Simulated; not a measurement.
Single-point calculation, with input and output: C$_{2}$H$_{4}$ClN

System: C$_{2}$H$_{4}$ClN.
Method: RKS wB97M-V/def2-TZVPPD.

The geometry is a complex of two molecules. The geometry comes from this level: PBE0-D4/def2-TZVP.

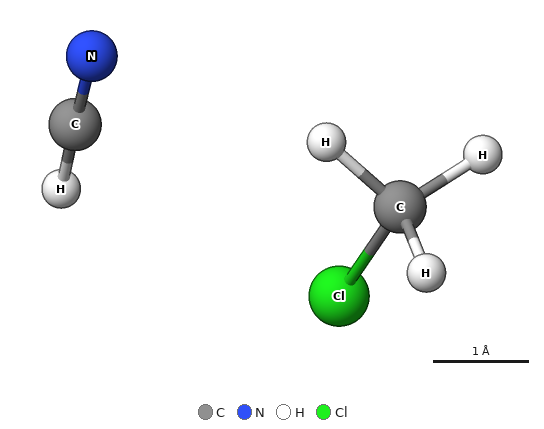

Figure 1. The input geometry (ball-and-stick view, seen at a tilt).

Results in brief:

| quantity | value |
| --- | --- |
| outcome | converged |
| total energy | −16150.6483 eV |
| SCF solution under orbital rotations | stable |
| hardware | 4 threads of Arm Neoverse V1, 23 GiB of memory available, shared host |
| wall time | 6 s (CPU time 21 s) |
| peak memory | 0.53 GiB |

The input:
```yaml
crystal:
  periodic: [false, false, false]
  atoms:
    - {symbol: C, position_ang: [0.353111, 0.293991, -2.175851]}
    - {symbol: N, position_ang: [1.312232, 0.807049, -1.815266]}
    - {symbol: H, position_ang: [-0.545886, -0.187788, -2.494842]}
    - {symbol: C, position_ang: [-0.109968, -0.122027, 1.375382]}
    - {symbol: Cl, position_ang: [-1.447053, -0.833372, 0.444114]}
    - {symbol: H, position_ang: [-0.517995, 0.656683, 2.014760]}
    - {symbol: H, position_ang: [0.612792, 0.293835, 0.677363]}
    - {symbol: H, position_ang: [0.342665, -0.908270, 1.974237]}
basis:
  gaussian: {orbitals: "def2-TZVPPD.json"}
hamiltonian: {xc: {name: wB97M-V}}
```

Command:
```bash
dft run in.yaml --threads 4 --pin off --events-out ev --progress --plain --max-ram 9574MiB
```

What the program printed:
```
Functional definition: wB97M-V
  name "wB97M-V"
  cite "Mardirossian & Head-Gordon, J. Chem. Phys. 144, 214110 (2016) doi:10.1063/1.4952647"
  cite "Becke, J. Chem. Phys. 107, 8554 (1997) doi:10.1063/1.475007"
  cite "Vydrov & Van Voorhis, J. Chem. Phys. 133, 244103 (2010) doi:10.1063/1.3521275"
  # Of w^i u^j: cxij and so on, Table III.
  parameter omega = 0.3/bohr
  parameter cx = 0.15
  parameter cx01 = 1.007
  parameter cx10 = 0.259
  parameter css00 = 0.443
  parameter css04 = -1.437
  parameter css10 = -4.535
  parameter css20 = -3.390
  parameter css43 = 4.278
  parameter cos00 = 1.000
  parameter cos10 = 1.358
  parameter cos20 = 2.924
  parameter cos21 = -8.812
  parameter cos60 = -1.390
  parameter cos61 = 9.142
  parameter b = 6.0
  parameter c = 0.01
  gx(w, u) = 1 - cx + cx01*u + cx10*w
  gss(w, u) = css00 + css04*u^4 + css10*w + css20*w^2 + css43*w^4*u^3
  gos(w, u) = cos00 + cos10*w + (cos20 + cos21*u)*w^2 + (cos60 + cos61*u)*w^6
  exchange = spin_sum(e_x_unif_sr(omega)*gx(b97_w, b97_u_x)) + cx*exact_x_sr(omega) + exact_x_lr(omega)
  correlation = spin_sum(e_c_pw_mod_same_spin*gss(b97_w, b97_u_same))
      + integral(e_c_pw_mod_opposite_spin*gos(b97_w_opposite, b97_u_opposite)) + vv10(b, c)
1090 factors; their error is unknown
294 factors; integrals over basis functions are off by at most 2.2e-5 eV
mean field evaluation 1: about -16147.0377 eV, gradient 4.2e1 eV
mean field evaluation 2: about -16146.2616 eV, gradient 4.7e1 eV
mean field evaluation 4: about -16150.6281 eV, gradient 1.9e0 eV
mean field evaluation 8: about -16150.6438 eV, gradient 2.4e-2 eV
mean field evaluation 16: about -16150.6482 eV, gradient 4.4e-5 eV
mean field -16150.64820951 eV, -593.5253743969 hartree, gradient 4.4e-5 eV, S^2 0.000000; 0 other end points of the search recorded, 0 dependent functions left out
reference -16150.64827885 eV, -593.5253769452 hartree; 20, 20 occupied and 210, 210 virtual orbitals, 1090 factors
Total energy: -16150.64827885 eV, -593.5253769452 hartree
```
